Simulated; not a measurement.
## Single-point calculation of SrCa₄Se₅

SrCa₄Se₅ (C2/m, 20 atoms in the cell), computed with DFT, LDA, plane waves, PAW, no spin polarisation.

The structure derives from a Materials Project entry. Figures and captions count atoms from 1; the log counts them from 0 in places.

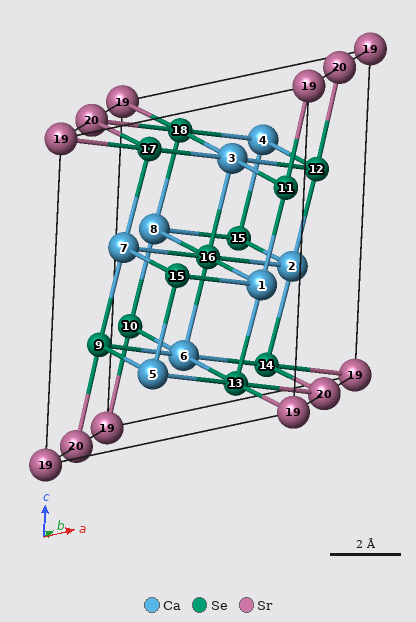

**Figure 1.** The structure as given in the input (ball-and-stick view of the cell of the calculation, seen slightly off an axis; atoms are numbered from 1 in the order of the input). An atom can appear more than once, as a periodic image. Near neighbours in the periodic cell (some may lie outside the picture): Ca has 6 Se at 2.92 to 2.99 Å; Se has 5 Ca at 2.92 to 2.97 Å and 1 Sr at 3.03 Å; Se has 4 Ca at 2.92 to 2.99 Å and 2 Sr at 3.04 Å; Se has 6 Ca at 2.95 Å; Sr has 6 Se at 3.03 to 3.04 Å.

## Input file
```yaml
crystal:
  lattice:
    - [6.9600273919, 2.0984642942, -0.0009803152]
    - [0.0, 8.3938571767, 0.0]
    - [1.8990849262, 2.0984642942, 8.9519359397]
  atoms:
    - { symbol: Ca, position: [0.7967365411, 0.2007215529, 0.4003772474] }
    - { symbol: Ca, position: [0.7967365411, 0.7007215529, 0.4003772474] }
    - { symbol: Ca, position: [0.604666783, 0.3996778324, 0.7966218874] }
    - { symbol: Ca, position: [0.604666783, 0.8996778324, 0.7966218874] }
    - { symbol: Ca, position: [0.395333217, 0.1003221676, 0.2033781126] }
    - { symbol: Ca, position: [0.395333217, 0.6003221676, 0.2033781126] }
    - { symbol: Ca, position: [0.2032634589, 0.2992784471, 0.5996227526] }
    - { symbol: Ca, position: [0.2032634589, 0.7992784471, 0.5996227526] }
    - { symbol: Se, position: [0.0987060763, 0.3985553684, 0.3070724501] }
    - { symbol: Se, position: [0.0987060763, 0.8985553684, 0.3070724501] }
    - { symbol: Se, position: [0.9012939237, 0.1014446316, 0.6929275499] }
    - { symbol: Se, position: [0.9012939237, 0.6014446316, 0.6929275499] }
    - { symbol: Se, position: [0.6857179304, 0.3024245523, 0.1045838604] }
    - { symbol: Se, position: [0.6857179304, 0.8024245523, 0.1045838604] }
    - { symbol: Se, position: [0.5, 0.0, 0.5] }
    - { symbol: Se, position: [0.5, 0.5, 0.5] }
    - { symbol: Se, position: [0.3142820696, 0.1975754477, 0.8954161396] }
    - { symbol: Se, position: [0.3142820696, 0.6975754477, 0.8954161396] }
    - { symbol: Sr, position: [0.0, 0.0, 0.0] }
    - { symbol: Sr, position: [0.0, 0.5, 0.0] }
basis:
  ecutrho_ratio: 12
kpoints:
  mp_grid: { grid: [4, 2, 2] }
hamiltonian:
  xc: lda
scf:
  occupations: { method: gaussian, width: 0.02 }
output:
  forces: true
  eigenvalues: true
  stress: true
```

Launched with:
```bash
dft run input.yaml --threads 8 --pin off --max-ram 14336MiB --backend cpu --events-out ev --progress --plain --runs-dir out
```

## Output
```
Engine: dft, aarch64-unknown-linux-gnu
Pseudopotentials: kind: paw
Pseudopotential: Ca, paw, valence charge 10, recommended cutoff 420 eV (normal), Ca.paw
Pseudopotential: Se, paw, valence charge 16, recommended cutoff 420 eV (normal), Se.paw
Pseudopotential: Sr, paw, valence charge 10, recommended cutoff 420 eV (normal), Sr.paw
Functional definition: SPW92
  exchange = slater_x
  correlation = pw_c
Crystal: 20 atoms, lattice volume = 523.001 Å³
Basis set: ecut = 420 eV, 10213 PW (Γ)
Bands: 156, of which v1, the nominal top of the filled ones, is band 130 counted from 1 (129 counted from 0)
Symmetry: 4 space group operations
Space group: C2/m (ITA 12), of the structure as read, at distance tolerance 8.1e-5 Å
k-points: 12 of 16
Non-local potential: Ca, projectors of the file, l = 0: 3, l = 1: 2, l = 2: 2
Non-local potential: Se, projectors of the file, l = 0: 2, l = 1: 2, l = 2: 3, l = 3: 1
Non-local potential: Sr, projectors of the file, l = 0: 3, l = 1: 2, l = 2: 2
PAW form: soft (Blöchl's): semilocal exchange-correlation on the pseudo side does not see the compensation charge
PAW frozen core: Ca, regenerated for the run's functional, and the local potential with it (the file was generated under x = pbe(κ = 0.804, μ = 0.2195149727645171), c = pbe(β = 0.06672455060314922))
PAW frozen core: Se, regenerated for the run's functional, and the local potential with it (the file was generated under x = pbe(κ = 0.804, μ = 0.2195149727645171), c = pbe(β = 0.06672455060314922))
PAW frozen core: Sr, regenerated for the run's functional, and the local potential with it (the file was generated under x = pbe(κ = 0.804, μ = 0.2195149727645171), c = pbe(β = 0.06672455060314922))
PAW one-centre angular grid: Ca, 110 points (default); XC on 64 Gauss nodes
PAW one-centre angular grid: Se, 590 points (default); XC on 64 Gauss nodes
PAW one-centre angular grid: Sr, 110 points (default); XC on 64 Gauss nodes
Initial density: superposition of atomic densities (neutral atoms: chi_scale 0, normalization atom), corrected by the library's trained network
Initial wavefunctions: pseudopotential atomic-orbital guess
Functional: x = slater, c = lda
SCF iter   1: F=—  HF=-74944.062712 eV  |F-HF|=—  |Δ(HF+E_count)|=         —  Δρ=4.65e-3  dr2=5.81e-2  ethr=1.77e-3  ⟨swp⟩=10.5  Hψ=9825  notcnv=0  defer=84
preconditioner: auto → Resta (q_TF=auto, 2.428 Å⁻¹)  ε∞=4.0  [insulator: Δε(μ)=1.829 eV  Ē_g=8.363 eV  σ=0.020 eV  W_gap=1.00  n_scr=128 (ndim 8)  ℏωp=14.5 eV  f_vac=0.001  D(μ)=0.00/eV (n_scr^D=0)  ε∞_Penn≈4.0]
SCF iter   2: F=—  HF=-74944.055850 eV  |F-HF|=—  |Δ(HF+E_count)|=   6.86e-3  Δρ=2.64e-3  dr2=2.05e-2  ethr=2.23e-5  ⟨swp⟩=2.7  Hψ=2601  notcnv=0  defer=238
SCF iter   3: F=—  HF=-74944.053318 eV  |F-HF|=—  |Δ(HF+E_count)|=   2.53e-3  Δρ=3.46e-4  dr2=6.25e-4  ethr=7.90e-6  ⟨swp⟩=2.2  Hψ=2024  notcnv=0  defer=178
automatic band count: iteration 3 solves 151 bands in place of 156: the levels show a gap, and the empty bands left out lie too high to hold charge; the band table lists the bands solved (type scf.n_extra_bands for more)
SCF iter   4: F=—  HF=-74944.053325 eV  |F-HF|=—  |Δ(HF+E_count)|=   7.28e-6  Δρ=7.45e-5  dr2=2.61e-5  ethr=2.40e-7  ⟨swp⟩=2.0  Hψ=2498  notcnv=0  defer=178
SCF iter   5: F=—  HF=-74944.053567 eV  |F-HF|=—  |Δ(HF+E_count)|=   2.42e-4  Δρ=2.09e-5  dr2=1.89e-6  ethr=1.00e-8  ⟨swp⟩=2.0  Hψ=3194  notcnv=0  defer=178
SCF iter   6: F=—  HF=-74944.053567 eV  |F-HF|=—  |Δ(HF+E_count)|=   4.03e-8  Δρ=8.58e-6  dr2=4.60e-7  ethr=7.28e-10  ⟨swp⟩=2.0  Hψ=3194  notcnv=0  defer=178
SCF iter   7: F=-74944.053567 eV  HF=-74944.053567 eV  |F-HF|=3.81e-9  |Δ(HF+E_count)|=   8.91e-8  Δρ=2.55e-6  dr2=5.23e-8  ethr=3.85e-11  ⟨swp⟩=12.9  Hψ=9935  notcnv=0
SCF 1 converged in 7 iterations: F = -74944.053567 eV  dr2 = 5.23e-8
  greatest PAW one-centre occupation: 1.000 electrons in one spin orbital (limit 2), on the Se atom at site 11 (counted from 0), in its partial waves of l = 2
SCF converged after 7 iterations
Free energy (F): -74944.053567 eV
Harris-Foulkes:  -74944.053567 eV  (|F-HF|=3.81e-9)
Internal energy: -74944.053567 eV  (E = F + TS)
E sigma→0 (E₀):  -74944.053567 eV
Fermi energy:    7.915947 eV
--- Per-component energies (eV) ---
  E_band       = -5051.896586
  E_kinetic    = 3923.988357
  E_local      = -32076.346884  (includes V_loc(G=0)·N_el)
  E_nonlocal   = -4954.146832
  E_hartree    = 14606.335824
  E_xc         = -2477.614873
  E_vxc        = -2690.569610  (∫ρ·V_xc dr)
  E_paw        = -29987.616279  (= ΣΔE_a)
  E_vpaw       = 1532.496000  (= ΣTr[D̂ρ^β])
  E_aug_tail   = 0.000024  (compensation charges beyond the density's cutoff)
  E_ewald      = -24003.680124
  E_core_change = 25.027220  (= ΣΔE_core)
  E_smearing   = -0.000000  (= −TS)
  E_closure    = -0.000000  (closes the sum)
  Σ components = -74944.053567   (vs F -74944.053567, Δ=0.00e0)
--- Forces (eV/Å), atoms counted from 1 ---
  atom   1  Ca     0.00217804    -0.00023689     0.01082380
  atom   2  Ca     0.00217804    -0.00023689     0.01082380
  atom   3  Ca    -0.01009960    -0.00001726    -0.00120401
  atom   4  Ca    -0.01009960    -0.00001726    -0.00120401
  atom   5  Ca     0.01009960     0.00001726     0.00120401
  atom   6  Ca     0.01009960     0.00001726     0.00120401
  atom   7  Ca    -0.00217804     0.00023689    -0.01082380
  atom   8  Ca    -0.00217804     0.00023689    -0.01082380
  atom   9  Se     0.00595719    -0.00084401     0.00675009
  atom  10  Se     0.00595719    -0.00084401     0.00675009
  atom  11  Se    -0.00595719     0.00084401    -0.00675009
  atom  12  Se    -0.00595719     0.00084401    -0.00675009
  atom  13  Se    -0.00723991     0.00007877     0.00637050
  atom  14  Se    -0.00723991     0.00007877     0.00637050
  atom  15  Se     0.00000000    -0.00000000     0.00000000
  atom  16  Se     0.00000000     0.00000000     0.00000000
  atom  17  Se     0.00723991    -0.00007877    -0.00637050
  atom  18  Se     0.00723991    -0.00007877    -0.00637050
  atom  19  Sr     0.00000000    -0.00000000     0.00000000
  atom  20  Sr     0.00000000     0.00000000     0.00000000
  max |Σ_I F_I| component: 3.47e-18 eV/Å
--- Stress (GPa, compression-positive) ---
       -2.014954      -0.002544       0.007515
       -0.002544      -1.902309       0.007587
        0.007515       0.007587      -1.978336
  P = ⅓ Tr σ = -1.9652 GPa (-19.652 kbar)
--- Band table (eV; the first three rows and the last of 12) ---
  k-point 0: bands = ["-39.0690", "-39.0690", "-39.0689", "-39.0689", "-39.0665", "-39.0664", "-39.0661", "-39.0661", "-39.0641", "-39.0641", "-39.0640", "-39.0639", "-39.0625", "-39.0625", "-39.0625", "-39.0624", "-39.0609", "-39.0609", "-39.0605", "-39.0605", "-39.0604", "-39.0603", "-39.0592", "-39.0592", "-39.0592", "-39.0591", "-39.0580", "-39.0579", "-39.0579", "-39.0579", "-39.0476", "-39.0476", "-39.0476", "-39.0476", "-39.0415", "-39.0414", "-39.0414", "-39.0414", "-39.0405", "-39.0404", "-39.0404", "-39.0404", "-39.0383", "-39.0383", "-39.0383", "-39.0382", "-39.0341", "-39.0341", "-39.0340", "-39.0340", "-32.3441", "-32.3402", "-32.3401", "-32.3388", "-32.3218", "-32.3203", "-32.3188", "-32.3188", "-26.7210", "-26.7131", "-13.6822", "-13.6782", "-13.6604", "-13.6595", "-13.6570", "-13.6541", "-13.6471", "-13.6388", "-13.6294", "-13.6193", "-13.6156", "-13.6105", "-13.6044", "-13.6031", "-13.5991", "-13.5977", "-13.5950", "-13.5944", "-13.5931", "-13.5882", "-13.5871", "-13.5805", "-13.5794", "-13.5707", "-9.0155", "-8.9326", "-8.9060", "-8.8872", "-8.8424", "-8.7823", "-4.8434", "-4.3212", "-4.3014", "-4.2401", "-4.2370", "-4.2040", "-4.1930", "-4.1563", "-4.0902", "-4.0583", "4.0742", "4.1152", "4.1248", "4.1423", "4.3666", "4.4071", "4.4291", "4.4307", "4.5897", "5.1687", "5.2566", "5.3778", "5.5129", "5.5238", "5.6689", "5.6716", "5.7110", "5.7200", "5.7974", "5.7985", "5.8077", "5.8256", "5.8646", "6.0158", "6.1131", "6.1206", "6.1330", "6.9858", "6.9887", "6.9927", "8.8405", "10.0210", "10.1266", "10.1515", "10.5820", "10.5872", "10.5884", "10.7923", "10.8238", "10.9576", "10.9668", "11.2341", "11.2549", "11.3653", "11.4505", "11.8240", "11.8492", "11.8979", "12.0459", "12.1294", "12.1484"]
  k-point 1: bands = ["-39.0690", "-39.0690", "-39.0689", "-39.0689", "-39.0665", "-39.0664", "-39.0661", "-39.0661", "-39.0641", "-39.0641", "-39.0639", "-39.0639", "-39.0625", "-39.0625", "-39.0625", "-39.0624", "-39.0609", "-39.0609", "-39.0605", "-39.0605", "-39.0604", "-39.0603", "-39.0592", "-39.0592", "-39.0592", "-39.0591", "-39.0580", "-39.0579", "-39.0579", "-39.0579", "-39.0476", "-39.0476", "-39.0476", "-39.0476", "-39.0415", "-39.0414", "-39.0414", "-39.0414", "-39.0405", "-39.0404", "-39.0404", "-39.0404", "-39.0383", "-39.0383", "-39.0383", "-39.0382", "-39.0341", "-39.0341", "-39.0340", "-39.0340", "-32.3441", "-32.3402", "-32.3401", "-32.3388", "-32.3223", "-32.3198", "-32.3188", "-32.3188", "-26.7210", "-26.7131", "-13.6858", "-13.6842", "-13.6604", "-13.6556", "-13.6526", "-13.6508", "-13.6450", "-13.6301", "-13.6299", "-13.6202", "-13.6159", "-13.6100", "-13.6078", "-13.6050", "-13.6026", "-13.5990", "-13.5983", "-13.5926", "-13.5911", "-13.5892", "-13.5850", "-13.5844", "-13.5773", "-13.5722", "-9.0155", "-8.9327", "-8.9071", "-8.8872", "-8.8424", "-8.7823", "-4.6296", "-4.6203", "-4.2780", "-4.2420", "-4.2309", "-4.2144", "-4.1646", "-4.1539", "-4.0730", "-4.0487", "3.6889", "3.6929", "4.4069", "4.4308", "4.5432", "4.5457", "4.5990", "4.7891", "4.9793", "5.1936", "5.3074", "5.3190", "5.5168", "5.5357", "5.5782", "5.6828", "5.6858", "5.7313", "5.7387", "5.7441", "5.7611", "5.7973", "5.8055", "5.8450", "5.8605", "5.9717", "6.5024", "6.5333", "6.5825", "6.5863", "10.0124", "10.0249", "10.2229", "10.2343", "10.2718", "10.2786", "10.5458", "10.5598", "10.8849", "11.0353", "11.2242", "11.4058", "11.4079", "11.4244", "11.5568", "11.5570", "11.6677", "11.7904", "12.0966", "12.1995", "12.1999"]
  k-point 2: bands = ["-39.0689", "-39.0689", "-39.0689", "-39.0689", "-39.0665", "-39.0665", "-39.0661", "-39.0661", "-39.0640", "-39.0640", "-39.0640", "-39.0640", "-39.0625", "-39.0625", "-39.0624", "-39.0624", "-39.0609", "-39.0609", "-39.0605", "-39.0605", "-39.0604", "-39.0604", "-39.0592", "-39.0592", "-39.0591", "-39.0591", "-39.0580", "-39.0580", "-39.0579", "-39.0579", "-39.0476", "-39.0476", "-39.0476", "-39.0476", "-39.0414", "-39.0414", "-39.0414", "-39.0414", "-39.0404", "-39.0404", "-39.0404", "-39.0404", "-39.0383", "-39.0383", "-39.0382", "-39.0382", "-39.0340", "-39.0340", "-39.0340", "-39.0340", "-32.3423", "-32.3423", "-32.3393", "-32.3393", "-32.3205", "-32.3205", "-32.3193", "-32.3193", "-26.7170", "-26.7170", "-13.6651", "-13.6651", "-13.6556", "-13.6556", "-13.6484", "-13.6484", "-13.6366", "-13.6366", "-13.6296", "-13.6296", "-13.6150", "-13.6150", "-13.6131", "-13.6131", "-13.6007", "-13.6007", "-13.5989", "-13.5989", "-13.5921", "-13.5921", "-13.5866", "-13.5866", "-13.5813", "-13.5813", "-8.9025", "-8.9025", "-8.8966", "-8.8966", "-8.8883", "-8.8883", "-4.5752", "-4.5752", "-4.2333", "-4.2333", "-4.2125", "-4.2125", "-4.1759", "-4.1759", "-4.1350", "-4.1350", "4.2913", "4.2913", "4.3689", "4.3689", "4.4255", "4.4255", "4.5754", "4.5754", "5.1134", "5.1134", "5.3149", "5.3149", "5.3883", "5.3883", "5.4892", "5.4892", "5.5702", "5.5702", "5.7119", "5.7119", "5.7426", "5.7426", "5.8201", "5.8201", "5.8915", "5.8915", "6.3682", "6.3682", "6.4548", "6.4548", "10.0960", "10.0960", "10.4880", "10.4880", "10.8040", "10.8040", "11.0159", "11.0159", "11.0845", "11.0845", "11.3625", "11.3625", "11.6180", "11.6180", "11.6445", "11.6445", "11.7826", "11.7826", "11.9381", "11.9381", "11.9961"]
  k-point 11: bands = ["-39.0689", "-39.0689", "-39.0689", "-39.0689", "-39.0665", "-39.0665", "-39.0661", "-39.0661", "-39.0640", "-39.0640", "-39.0640", "-39.0640", "-39.0625", "-39.0625", "-39.0624", "-39.0624", "-39.0609", "-39.0609", "-39.0605", "-39.0605", "-39.0604", "-39.0604", "-39.0592", "-39.0592", "-39.0591", "-39.0591", "-39.0580", "-39.0580", "-39.0579", "-39.0579", "-39.0476", "-39.0476", "-39.0476", "-39.0476", "-39.0415", "-39.0415", "-39.0414", "-39.0414", "-39.0404", "-39.0404", "-39.0404", "-39.0404", "-39.0383", "-39.0383", "-39.0382", "-39.0382", "-39.0340", "-39.0340", "-39.0340", "-39.0340", "-32.3413", "-32.3413", "-32.3401", "-32.3401", "-32.3207", "-32.3207", "-32.3193", "-32.3193", "-26.7170", "-26.7170", "-13.6639", "-13.6639", "-13.6548", "-13.6548", "-13.6506", "-13.6506", "-13.6330", "-13.6330", "-13.6235", "-13.6235", "-13.6205", "-13.6205", "-13.6110", "-13.6110", "-13.6028", "-13.6028", "-13.6006", "-13.6006", "-13.5974", "-13.5974", "-13.5860", "-13.5860", "-13.5791", "-13.5791", "-8.9019", "-8.9019", "-8.8972", "-8.8972", "-8.8898", "-8.8898", "-4.4065", "-4.4065", "-4.2957", "-4.2957", "-4.2581", "-4.2581", "-4.2089", "-4.2089", "-4.1703", "-4.1703", "4.3078", "4.3078", "4.4031", "4.4031", "4.5116", "4.5116", "4.6551", "4.6551", "4.7292", "4.7292", "5.1082", "5.1082", "5.5151", "5.5151", "5.7132", "5.7132", "5.7486", "5.7486", "5.7925", "5.7925", "5.9097", "5.9097", "5.9457", "5.9457", "6.0377", "6.0377", "6.0780", "6.0780", "6.1504", "6.1504", "9.7119", "9.7119", "10.2020", "10.2020", "10.3762", "10.3762", "10.6969", "10.6969", "11.4052", "11.4052", "11.6332", "11.6332", "11.7948", "11.7948", "11.8386", "11.8386", "11.8904", "11.8904", "11.9275", "11.9275", "12.0707"]
```

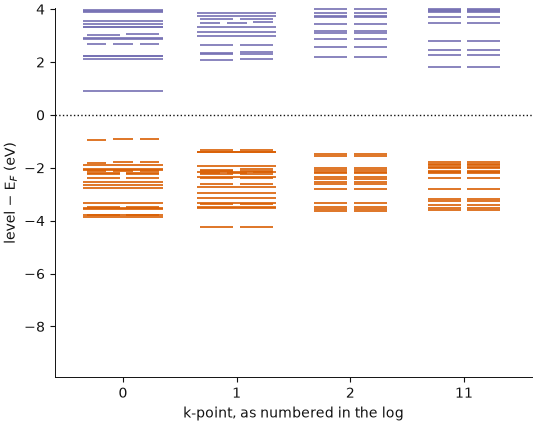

**Figure 2.** Kohn–Sham levels near the Fermi level (dotted) at the few k-points that the log prints; levels within 0.02 eV of each other stand side by side. Among these points the highest filled and lowest empty levels are 1.85 eV apart, which is the gap on the mesh.

## Key numbers

```csv
quantity,value
outcome,converged
space group (tolerance 0.01 Å),C2/m (12)
electrons treated,260
free energy,−74944.0536 eV
Fermi energy,7.916 eV
gap on the k-point mesh,1.85 eV
pressure,−1.97 GPa
largest force (length of the vector),0.011 eV/Å
hardware,"8 threads of Arm Neoverse V1, 24 GiB of memory available, shared host"
wall time,11 s (CPU time 84 s)
peak memory,3.7 GiB
```

Settings chosen away from the usual ones: basis.ecutrho_ratio set to 12; hamiltonian.xc set to lda (from pbesol); basis.ecutwfc removed.
